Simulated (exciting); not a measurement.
Input file:

```
<input>
  <title>Rh</title>
  <structure speciespath="./" tshift="false">
    <crystal scale="1">
      <basevect>-0.074330487386 3.558533816652 3.708517599711</basevect>
      <basevect>3.594121139031 0.062003803875 3.572183308450</basevect>
      <basevect>3.637065165213 3.465143551573 0.019059777693</basevect>
    </crystal>
    <species speciesfile="Rh.xml" rmt="2.3">
      <atom coord="0.004767000000 0.003501000000 -0.005820000000"/>
    </species>
  </structure>
  <groundstate do="fromscratch" ngridk="12 12 12" rgkmax="9" gmaxvr="14" lmaxapw="10" lmaxmat="10" lmaxvr="8" xctype="GGA_PBE" stype="Fermi Dirac" swidth="0.00183747" nempty="12" ValenceRelativity="iora*" epsengy="1e-05" epspot="1e-05" maxscl="60" tforce="true" outputlevel="normal"/>
  <properties>
    <chargedensityplot>
      <plot3d>
        <box grid="14 14 14">
          <origin coord="0 0 0"/>
          <point coord="1 0 0"/>
          <point coord="0 1 0"/>
          <point coord="0 0 1"/>
        </box>
      </plot3d>
    </chargedensityplot>
    <elfplot>
      <plot3d>
        <box grid="14 14 14">
          <origin coord="0 0 0"/>
          <point coord="1 0 0"/>
          <point coord="0 1 0"/>
          <point coord="0 0 1"/>
        </box>
      </plot3d>
    </elfplot>
    <exccplot>
      <plot3d>
        <box grid="14 14 14">
          <origin coord="0 0 0"/>
          <point coord="1 0 0"/>
          <point coord="0 1 0"/>
          <point coord="0 0 1"/>
        </box>
      </plot3d>
    </exccplot>
  </properties>
</input>
```

Launched as:

```sh
OMP_NUM_THREADS=1 exciting_smp
```

Below, planes, directions and counts refer to the conventional cell (a = 2.60 Å, b = 2.66 Å, c = 2.68 Å, α = 92.75°, β = 116.83°, γ = 118.73°).

Space group P-1.

Level of theory: Kohn-Sham DFT of a periodic cell, PBE, all-electron LAPW+lo, shipped species files (exciting).

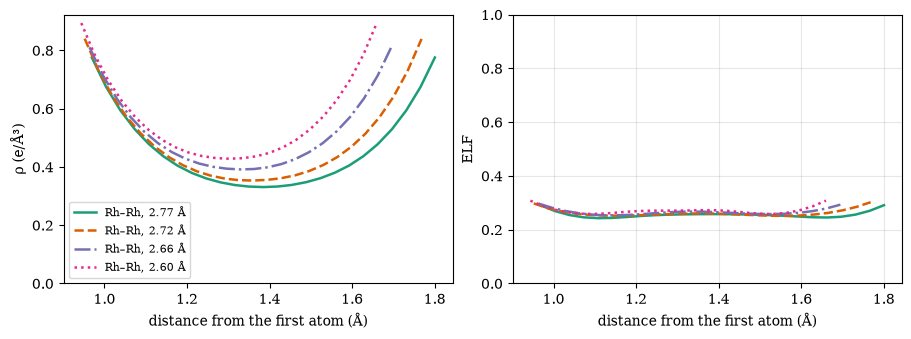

Rh. Electron density and ELF along straight lines between neighbouring atoms. The curves leave out the atomic cores.

The calculation treats all electrons.

What can be read from the curves?

Answer. Rh–Rh (2.77 Å): ρ is about 0.33 e/Å³ halfway; the ELF is about 0.25 at the midpoint; no shared electron pair shows on this line.
Rh–Rh (2.72 Å): ρ at the midpoint is about 0.35 e/Å³; the ELF is about 0.25 at the midpoint (no localised pair shows between them).
Rh–Rh (2.66 Å): ρ at the midpoint is about 0.39 e/Å³; the ELF is about 0.25 at the midpoint; no shared electron pair shows on this line.
Rh–Rh (2.60 Å): ρ is about 0.43 e/Å³ halfway; the ELF is about 0.25 at the midpoint; no localised pair shows between them.

Run time: the PBE single point behind this took 9.1 min (wall time) on one thread of Arm Neoverse V1. The host was shared with other jobs, which can slow a run.
